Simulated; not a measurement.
## COS: single-point calculation

COS, computed with RKS revPBE-D4/def2-TZVPPD.

The geometry is one partner of a complex, in the basis of both. The input adds 2 ghost centres (basis functions without nuclei or electrons, not drawn) at the places of a partner molecule, so the energy is that in the basis of the pair. The geometry comes from this level: PBE0-D4/def2-TZVP.

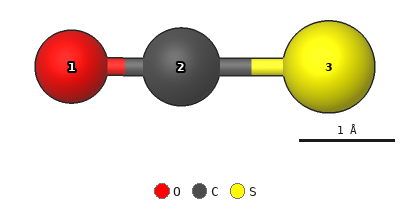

**Figure 1.** The input geometry (ball-and-stick view, seen at a tilt; atoms are numbered from 1 in the order of the input). Bond lengths as drawn: C–O 1.16 Å and C–S 1.55 Å.

Input file
```yaml
crystal:
  periodic: [false, false, false]
  atoms:
    - {symbol: O, position_ang: [-0.473343, 0.263826, 0.618324]}
    - {symbol: C, position_ang: [0.039532, -0.365918, 1.439719]}
    - {symbol: S, position_ang: [0.727008, -1.211363, 2.546436]}
basis:
  gaussian:
    orbitals: "def2-TZVPPD.json"
    ghost_atoms:
      - {symbol: Br, position_ang: [0.016456, 0.675998, -2.994429]}
      - {symbol: H, position_ang: [-0.309653, 0.637556, -1.610152]}
hamiltonian: {xc: {name: revPBE}, dispersion: d4}
```

Command:
```bash
dft run in.yaml --threads 4 --pin off --events-out ev --progress --plain --max-ram 9574MiB
```

Output
```
Functional definition: revPBE
  name "revPBE"
  cite "Zhang & Yang, Phys. Rev. Lett. 80, 890 (1998) doi:10.1103/PhysRevLett.80.890"
  cite "Perdew, Burke & Ernzerhof, Phys. Rev. Lett. 77, 3865 (1996) doi:10.1103/PhysRevLett.77.3865"
  parameter kappa = 1.245
  parameter beta = 0.06672455060314922
  exchange = pbe_x(kappa = kappa, mu = beta*pi^2/3)
  correlation = pbe_c(beta = beta)
1142 factors; their error is unknown
mean field evaluation 1: about -13911.9468 eV, gradient 5.9e1 eV
mean field evaluation 2: about -13858.8850 eV, gradient 1.6e2 eV
mean field evaluation 4: about -13917.4321 eV, gradient 2.6e1 eV
mean field evaluation 8: about -13918.8441 eV, gradient 2.0e-1 eV
mean field evaluation 16: about -13918.8339 eV, gradient 4.1e-5 eV
mean field -13918.83393440 eV, -511.5077125648 hartree, gradient 4.1e-5 eV, S^2 0.000000; 0 other end points of the search recorded, 0 dependent functions left out
reference -13918.83399959 eV, -511.5077149605 hartree; 15, 15 occupied and 187, 187 virtual orbitals, 1142 factors
Total energy: -13918.98923046 eV, -511.5134195896 hartree
```

Results in brief

- outcome: converged
- total energy: −13918.9892 eV
- mean-field energy: −13918.8340 eV
- dispersion energy: −0.1552 eV
- SCF solution under orbital rotations: stable
- hardware: 4 threads of Arm Neoverse V1, 23 GiB of memory available, shared host
- wall time: 1.1 s (CPU time 4 s)
- peak memory: 0.43 GiB
